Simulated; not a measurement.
# How fast states decay through KCl

Aim: the decay constants that govern tunnelling through KCl.

Main program and level: unnamed code; PBE DFT, plane waves, PAW files, in the first sound run; inputs show where later runs differ.

## (1) Set-up

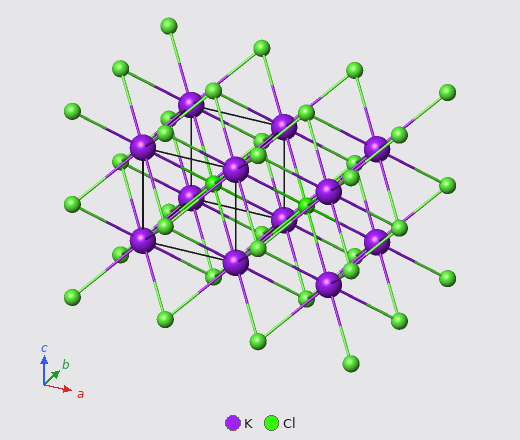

Start, viewed from a free direction; potassium purple, chlorine green. 2×1×1 cells are drawn. Some periodic images of atoms are drawn too.

## (2) Band edges

The energy window and the wavevectors of the next steps follow from the band edges, so these are searched first, off the mesh as well.

The input, input.yaml:

```yaml
crystal:
  lattice:
    - [3.839196, 0.0, 0.0]
    - [0.0, 3.839196, 0.0]
    - [0.0, 0.0, 3.839196]
  atoms:
    - { symbol: K, position: [0.0, 0.0, 0.0] }
    - { symbol: Cl, position: [0.5, 0.5, 0.5] }
kpoints:
  mp_grid: { grid: [6, 6, 6] }
  band_path: { path: [VBM, CBM], npoints: 30 }
scf:
  occupations: { method: fixed }
hamiltonian:
  xc: pbe
output:
  eigenvalues: true
```

On the command line:

```sh
> dft run input.yaml --threads 2 --pin off --max-ram 4096MiB --backend cpu --events-out ev --progress --plain --runs-dir out
```

Numbers of over 12 decimals in the logs are rounded to 6 here.

Log:

```text
Engine: dft, aarch64-unknown-linux-gnu
Pseudopotentials: kind: paw
Pseudopotential: K, paw, valence charge 9, recommended cutoff 420 eV (normal), K.paw
Pseudopotential: Cl, paw, valence charge 7, recommended cutoff 420 eV (normal), Cl.paw
Functional definition: PBE
  parameter kappa = 0.804
  parameter beta = 0.066725
  exchange = pbe_x(kappa = kappa, mu = beta*pi^2/3)
  correlation = pbe_c(beta = beta)
Crystal: 2 atoms, lattice volume = 56.588 Å³
Basis set: ecut = 420 eV, 1141 PW (Γ)
Bands: 12, of which v1, the nominal top of the filled ones, is band 8 counted from 1 (7 counted from 0)
Symmetry: 48 space group operations
Space group: Pm-3m (ITA 221), of the structure as read, at distance tolerance 3.8e-5 Å
k-points: 20 of 216
Non-local potential: K, projectors of the file, l = 0: 3, l = 1: 2, l = 2: 2
Non-local potential: Cl, projectors of the file, l = 0: 2, l = 1: 2, l = 2: 2
PAW form: soft (Blöchl's): semilocal exchange-correlation on the pseudo side does not see the compensation charge
PAW one-centre angular grid: K, 110 points (default); XC on 64 Gauss nodes
PAW one-centre angular grid: Cl, 110 points (default); XC on 64 Gauss nodes
Initial density: superposition of atomic densities (neutral atoms: chi_scale 0, normalization atom), corrected by the library's trained network
Initial wavefunctions: pseudopotential atomic-orbital guess
Functional: x = pbe(κ = 0.804, μ = 0.219515), c = pbe(β = 0.066725)
SCF iter   1: F=—  HF=-2621.070151 eV  |F-HF|=—  |Δ(HF+E_count)|=         —  Δρ=3.67e-4  dr2=1.24e-4  ethr=1.77e-3  ⟨swp⟩=4.8  Hψ=1311  notcnv=0  defer=30
preconditioner: auto → none  [insulator: Δε(μ)=4.783 eV  Ē_g=15.240 eV  n_scr=6 (ndim 8)  ℏωp=18.5 eV  f_vac=0.011  ε∞_Penn≈2.5]
SCF iter   2: F=—  HF=-2621.069910 eV  |F-HF|=—  |Δ(HF+E_count)|=   2.41e-4  Δρ=1.35e-4  dr2=1.13e-5  ethr=7.74e-7  ⟨swp⟩=2.1  Hψ=600  notcnv=0  defer=35
SCF iter   3: F=—  HF=-2621.069918 eV  |F-HF|=—  |Δ(HF+E_count)|=   8.28e-6  Δρ=5.88e-5  dr2=1.86e-6  ethr=7.08e-8  ⟨swp⟩=2.0  Hψ=380  notcnv=0  defer=20
SCF iter   4: F=—  HF=-2621.069919 eV  |F-HF|=—  |Δ(HF+E_count)|=   2.78e-7  Δρ=1.70e-5  dr2=1.31e-7  ethr=1.16e-8  ⟨swp⟩=2.0  Hψ=380  notcnv=0  defer=22
iter 5 did not close the SCF: its close was put off for the readings that it lacked (scf_convergence_deferred on its scf_iter line)
SCF iter   5: F=-2621.069919 eV  HF=-2621.069919 eV  |F-HF|=3.44e-8  |Δ(HF+E_count)|=   3.25e-7  Δρ=5.35e-6  dr2=1.16e-8  ethr=8.17e-10  ⟨swp⟩=2.2  Hψ=380  notcnv=0  defer=25
SCF iter   6: F=-2621.069919 eV  HF=-2621.069919 eV  |F-HF|=1.01e-9  |Δ(HF+E_count)|=   3.80e-8  Δρ=8.44e-7  dr2=2.35e-10  ethr=7.27e-11  ⟨swp⟩=4.0  Hψ=1304  notcnv=0
SCF 1 converged in 6 iterations: F = -2621.069919 eV  dr2 = 2.35e-10
  greatest PAW one-centre occupation: 0.987 electrons in one spin orbital (limit 2), on the K atom at site 0 (counted from 0), in its partial waves of l = 0
NSCF: frozen V_eff on 20 k-points
NSCF: frozen V_eff on 20 k-points
[...]
SCF converged after 6 iterations
Free energy (F): -2621.069919 eV
Harris-Foulkes:  -2621.069919 eV  (|F-HF|=1.01e-9)
Internal energy: -2621.069919 eV  (E = F + TS)
E sigma→0 (E₀):  -2621.069919 eV
Fermi energy:    2.135209 eV
--- Per-component energies (eV) ---
  E_band       = -120.532532
  E_kinetic    = 415.697756
  E_local      = -761.078088  (includes V_loc(G=0)·N_el)
  E_nonlocal   = 40.988302
  E_hartree    = 248.753519
  E_xc         = -243.111224
  E_vxc        = -287.959277  (∫ρ·V_xc dr)
  E_paw        = -1441.108824  (= ΣΔE_a)
  E_vpaw       = -25.688484  (= ΣTr[D̂ρ^β])
  E_aug_tail   = 0.000086  (compensation charges beyond the density's cutoff)
  E_ewald      = -881.211446
  E_smearing   = -0.000000  (= −TS)
  E_closure    = -0.000000  (closes the sum)
  Σ components = -2621.069919   (vs F -2621.069919, Δ=0.00e0)
--- Band table (eV; the first three rows and the last of 20) ---
  k-point 0: bands = [... 4 lower, -9.3085, 1.9326, 1.9326, 1.9326, 6.9326, 8.6953, 8.6953, 12.6913]
  k-point 1: bands = [... 4 lower, -9.2741, 1.4579, 1.9312, 1.9312, 7.5422, 8.9185, 9.2237, 12.5999]
  k-point 2: bands = [... 4 lower, -9.1990, 0.7022, 1.9276, 1.9276, 8.8201, 9.5266, 10.2096, 12.5226]
  k-point 19: bands = [... 4 lower, -9.4765, 0.8282, 0.8282, 0.8282, 10.9025, 10.9025, 10.9025, 11.9841]
```

It took 3.7 s on 2 threads of Arm Neoverse N1, shared host; peak memory 0.25 GiB; 4.9 s of CPU time.

In the SCF lines HF is the Harris–Foulkes energy and dr2 the Hartree energy of the density residual, in eV; the loop may stop once dr2 is under the threshold and the program's other checks hold. Hψ counts applications of the Hamiltonian.

Numbers from this step:

| Quantity | Value |
| --- | --- |
| free energy | -2621.0699 eV |
| Fermi energy | 2.135 eV |
| gap on the k-mesh | 4.797 eV |
| gap on path | 4.797 eV, by band count; negative where bands overlap |
| direct gap on path | 5.000 eV |
| edge places on path | 0, 1.157 1/A along the path |

Electronic bands along the path, in eV, zero at the Fermi level (highest filled level under fixed occupations); v1 is the highest filled band, c1 the lowest empty one:

| point | v3 | v2 | v1 | c1 | c2 | c3 |
| --- | --- | --- | --- | --- | --- | --- |
| VBM | -1.19 | -1.19 | 0.00 | 6.18 | 7.27 | 8.90 |
| CBM | -0.20 | -0.20 | -0.20 | 4.80 | 6.56 | 6.56 |

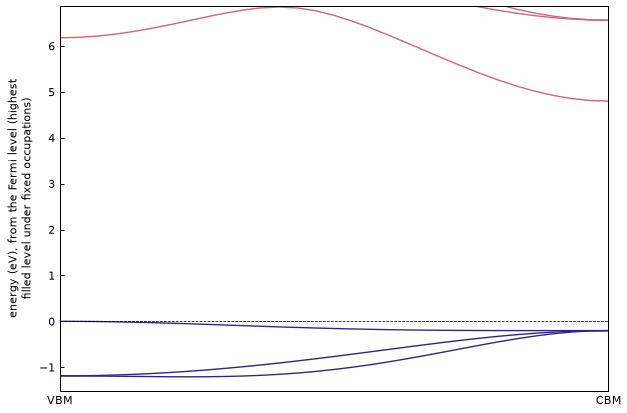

Electronic bands along the path; lines of filled and empty bands in two colours.

The searched edges give 4.80 eV, as on the mesh.

## (3) Complex bands, plane (001), k-mesh 6×6×6

This step: PBE DFT, plane waves, PAW files; complex bands by layer matching along the plane's normal.

The same crystal is laid in a cell whose first two vectors span the (001) plane (indices of the standard conventional cell, whose axes can be ordered otherwise than in the bulk input). At fixed energy and wavevector in the plane the solver finds all kz, real and complex. A few wavevectors are listed, (0, 0), (0, -0.5) and (-0.5, -0.5) in units of the plane's reciprocal vectors; the slowest state needn't be among them.

input.yaml, the sections that differ from step 2:

```yaml
kpoints:
  mp_grid: { grid: [6, 6, 6] }
output:
  eigenvalues: true
  transmission:
    leads: [[0, 0]]
    kpoints: [[0.0, 0.0], [0.0, -0.5], [-0.5, -0.5]]
    e_range: [-1.0, 5.8]
    de: 0.11
# crystal, scf, hamiltonian: as in step 2
```

Log:

```text
[...]
Crystal: 2 atoms, lattice volume = 56.588 Å³
Basis set: ecut = 420 eV, 1141 PW (Γ)
Bands: 12, of which v1, the nominal top of the filled ones, is band 8 counted from 1 (7 counted from 0)
Symmetry: 48 space group operations
[...]
k-points: 20 of 216
[...]
SCF iter   1: F=—  HF=-2621.070151 eV  |F-HF|=—  |Δ(HF+E_count)|=         —  Δρ=3.67e-4  dr2=1.24e-4  ethr=1.77e-3  ⟨swp⟩=4.8  Hψ=1311  notcnv=0  defer=30
[...]
SCF iter   6: F=-2621.069919 eV  HF=-2621.069919 eV  |F-HF|=1.01e-9  |Δ(HF+E_count)|=   3.80e-8  Δρ=8.44e-7  dr2=2.35e-10  ethr=7.27e-11  ⟨swp⟩=4.0  Hψ=1304  notcnv=0
SCF 1 converged in 6 iterations: F = -2621.069919 eV  dr2 = 2.35e-10
[...]
transmission: 6 of 18 steps passed
transmission: 12 of 18 steps passed
transmission: 18 of 18 steps passed
SCF converged after 6 iterations
Free energy (F): -2621.069919 eV
[...]
Internal energy: -2621.069919 eV  (E = F + TS)
E sigma→0 (E₀):  -2621.069919 eV
Fermi energy:    2.135209 eV
[...]
--- Band table (eV; the first three rows and the last of 20) ---
  k-point 0: bands = [... 4 lower, -9.3085, 1.9326, 1.9326, 1.9326, 6.9326, 8.6953, 8.6953, 12.6913]
  k-point 1: bands = [... 4 lower, -9.2741, 1.4579, 1.9312, 1.9312, 7.5422, 8.9185, 9.2237, 12.5999]
  k-point 2: bands = [... 4 lower, -9.1990, 0.7022, 1.9276, 1.9276, 8.8201, 9.5266, 10.2096, 12.5226]
  k-point 19: bands = [... 4 lower, -9.4765, 0.8282, 0.8282, 0.8282, 10.9025, 10.9025, 10.9025, 11.9841]
--- Transmission ---
  basis      : 137 plane waves across, 6 finite elements along
  points     : 3, as listed
  energies   : 62 from -1.000000 to 5.710000 eV about the Fermi level, 0.110000 eV apart; the leads are filled to 2.398717 eV, and channels, transmission and decay are at 2.410000 eV
  crystal 0  : K1Cl1, at the sites [0, 0], period 3.8392 Å: whole cells are its period
    offset         : up to 0.0000 Å between an atom of the period and one for which it stands
    channels       : 0.000000e0 a spin
    conductance    : none, the energies end too early or step too widely for 300 K: set another output.transmission.e_range or a lower de, or, where they end at an eighth of basis.ecutwfc, a higher one
    slowest decay  : 0.3563 /Å at (0.0000, 0.0000)
```

The job ended after 40 s (2 threads; peak memory 0.35 GiB).

Numbers from this step:

```yaml
level_to_which_the_leads_are_filled: 2.399 eV from the Fermi level
decay_constant_at_the_filling_level_zone_centre: 0.3563 Å⁻¹
decay_constant_at_the_filling_level_slowest_listed_point: 0.3563 Å⁻¹
```

K parallel (0, 0); values up to 1.5 1/Å, a degenerate pair printed once or twice; energies at which all values exceed this have no row. The Im kz of the slowest decaying states by energy, zero at the highest filled level on the SCF mesh:

```csv
energy (eV),decay 1 (Å⁻¹),decay 2 (Å⁻¹),decay 3 (Å⁻¹),decay 4 (Å⁻¹)
-1.00,0.891,1.08,1.26,1.48
-0.01,0.152,0.843,0.936,1.38
0.98,0.315,0.786,1.11,1.28
1.97,0.356,0.719,1.13,1.16
2.96,0.343,0.639,1.04,1.11
3.95,0.269,0.544,0.889,1.08
5.05,0.416,0.683,1.02,1.35
```

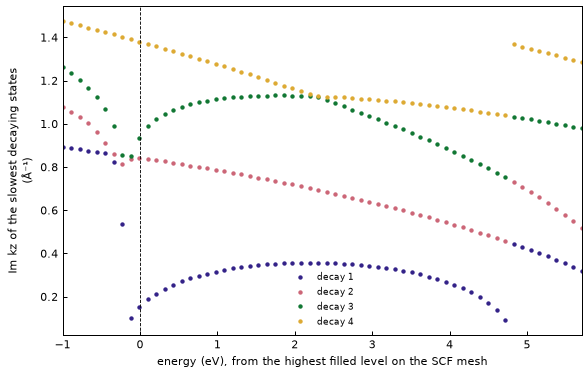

Im kz of the slowest decaying states against energy.

K parallel (0, -0.5); values up to 1.5 1/Å, a degenerate pair printed once or twice; energies at which all values exceed this have no row. The Im kz of the slowest decaying states by energy, zero at the highest filled level on the SCF mesh:

```
energy (eV)  decay 1 (Å⁻¹)  decay 2 (Å⁻¹)  decay 3 (Å⁻¹)  decay 4 (Å⁻¹)
     -1.000          0.273          0.800           1.10           1.25
     -0.450          0.470          0.508           1.06           1.23
     -0.010          0.205          0.542           1.03           1.20
      0.540          0.356          0.593          0.605          0.996
      0.980          0.416          0.615          0.709          0.967
      1.530          0.462          0.626          0.773          0.930
      1.970          0.485          0.625          0.800          0.900
      2.520          0.502          0.613          0.816          0.861
      2.960          0.508          0.595          0.818          0.828
      3.510          0.509          0.564          0.786          0.812
      3.950          0.504          0.531          0.750          0.800
      4.500          0.477          0.492          0.701          0.779
      5.050          0.405          0.473          0.648          0.750
      5.490          0.325          0.453          0.601          0.706
```

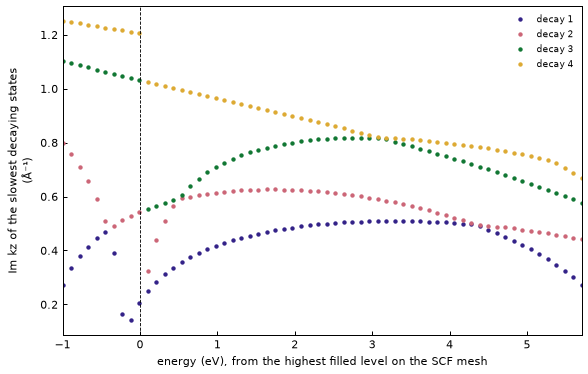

Im kz of the slowest decaying states, plotted against energy.

K parallel (-0.5, -0.5); values up to 1.5 1/Å, a degenerate pair printed once or twice; energies at which all values exceed this have no row. Table of Im kz of the slowest decaying states by energy, zero at the highest filled level on the SCF mesh:

| energy (eV) | decay 1 (Å⁻¹) | decay 2 (Å⁻¹) | decay 3 (Å⁻¹) |
| --- | --- | --- | --- |
| -1.000 | 0.575 | 0.879 | 1.36 |
| -0.450 | 0.856 | 1.02 | 1.16 |
| -0.010 | 0.835 | 1.12 | - |
| 0.540 | 0.271 | 0.807 | 1.13 |
| 0.980 | 0.340 | 0.783 | 1.13 |
| 1.530 | 0.390 | 0.749 | 1.13 |
| 1.970 | 0.415 | 0.719 | 1.11 |
| 2.520 | 0.432 | 0.679 | 1.09 |
| 2.960 | 0.438 | 0.643 | 1.07 |
| 3.510 | 0.437 | 0.593 | 1.05 |
| 3.950 | 0.429 | 0.547 | 1.02 |
| 4.500 | 0.413 | 0.481 | 0.982 |
| 5.050 | 0.388 | 0.400 | 0.939 |
| 5.490 | 0.316 | 0.360 | 0.901 |

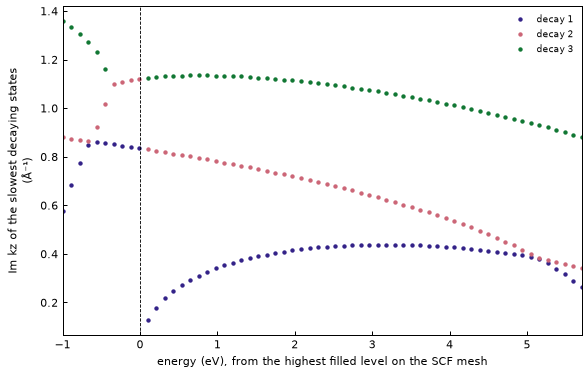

Im kz of the slowest decaying states, plotted against energy.

At the listed wavevectors the last open channel is at -0.01 eV and the next at +4.83 eV on the grid. At +2.41 eV, the grid energy nearest the filling level (the middle of the gap on the SCF mesh), the slowest state at the listed wavevectors decays with κ = 0.356 Å⁻¹, its amplitude falling by e over 2.8 Å. Through 1 nm of this crystal that state's transmission falls by exp(−2 × 0.356 Å⁻¹ × 10 Å) = 8.0e-4.

## (4) Decay over the two-dimensional zone, plane (001), k-mesh 6×6×6

The listed points could miss the slowest state, so one energy near mid-gap is solved on a mesh of 16×16.

input.yaml, the sections that differ from step 3:

```yaml
output:
  eigenvalues: true
  transmission: { leads: [[0, 0]], kmesh: [16, 16], e_range: [2.4, 2.41], de: 0.05 }
# crystal, kpoints, scf, hamiltonian: as in step 3
```

Log:

```text
[...]
Crystal: 2 atoms, lattice volume = 56.588 Å³
Basis set: ecut = 420 eV, 1141 PW (Γ)
Bands: 12, of which v1, the nominal top of the filled ones, is band 8 counted from 1 (7 counted from 0)
Symmetry: 48 space group operations
[...]
k-points: 20 of 216
[...]
SCF iter   1: F=—  HF=-2621.070151 eV  |F-HF|=—  |Δ(HF+E_count)|=         —  Δρ=3.67e-4  dr2=1.24e-4  ethr=1.77e-3  ⟨swp⟩=4.8  Hψ=1311  notcnv=0  defer=30
[...]
SCF iter   6: F=-2621.069919 eV  HF=-2621.069919 eV  |F-HF|=1.01e-9  |Δ(HF+E_count)|=   3.80e-8  Δρ=8.44e-7  dr2=2.35e-10  ethr=7.27e-11  ⟨swp⟩=4.0  Hψ=1304  notcnv=0
SCF 1 converged in 6 iterations: F = -2621.069919 eV  dr2 = 2.35e-10
[...]
transmission: 40 of 225 steps passed
transmission: 60 of 225 steps passed
[...]
transmission: 225 of 225 steps passed
SCF converged after 6 iterations
Free energy (F): -2621.069919 eV
[...]
Internal energy: -2621.069919 eV  (E = F + TS)
E sigma→0 (E₀):  -2621.069919 eV
Fermi energy:    2.135209 eV
[...]
--- Band table (eV; the first three rows and the last of 20) ---
  k-point 0: bands = [... 4 lower, -9.3085, 1.9326, 1.9326, 1.9326, 6.9326, 8.6953, 8.6953, 12.6913]
  k-point 1: bands = [... 4 lower, -9.2741, 1.4579, 1.9312, 1.9312, 7.5422, 8.9185, 9.2237, 12.5999]
  k-point 2: bands = [... 4 lower, -9.1990, 0.7022, 1.9276, 1.9276, 8.8201, 9.5266, 10.2096, 12.5226]
  k-point 19: bands = [... 4 lower, -9.4765, 0.8282, 0.8282, 0.8282, 10.9025, 10.9025, 10.9025, 11.9841]
--- Transmission ---
  basis      : 137 plane waves across, 5 finite elements along
  points     : 45, standing for a mesh of 16 x 16
  energies   : 1 from 2.400000 to 2.400000 eV about the Fermi level; the leads are filled to 2.398717 eV, and channels, transmission and decay are at 2.400000 eV
  crystal 0  : K1Cl1, at the sites [0, 0], period 3.8392 Å: whole cells are its period
[...]
channels       : 0.000000e0 a spin
    conductance    : none, crystal 0 has no channel at the energies, or these end too early or step too widely for 300 K: set another output.transmission.e_range or a lower de, or, where they end at an eighth of basis.ecutwfc, a higher one
    slowest decay  : 0.3564 /Å at (0.0000, 0.0000)
```

The job ended after 22 s (2 threads; peak memory 0.35 GiB).

This step gave:

```
least decay constant on the mesh : 0.3564 Å⁻¹
```

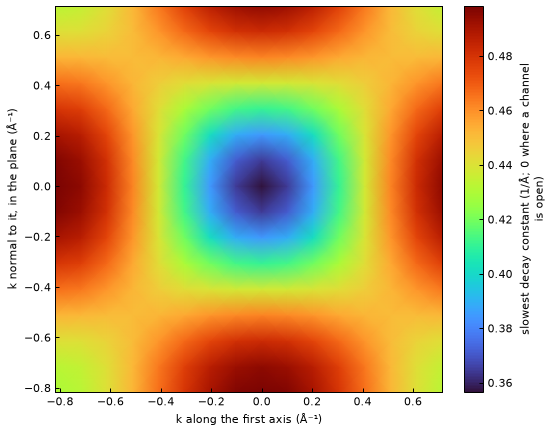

Slowest decay constant (1/Å; 0 where a channel is open) over k1 and k2. At 2.4000 eV from the Fermi level.

The least value on the mesh is 0.356 Å⁻¹ at +2.40 eV. At that energy the listed points give about 0.356 Å⁻¹ by interpolation, so the mesh holds no clearly slower state.

(Part 1 of 3 ends here.)

[Logs are printed without paths, hosts, clocks, repeated set-up lines and the standing remarks that a program may print on its own settings, such as how far it seeks lower states.]

[Hosts, paths, dates, database ids (printed as entryN), source tags and the programs' standing remarks are cut or masked in the printed files.]
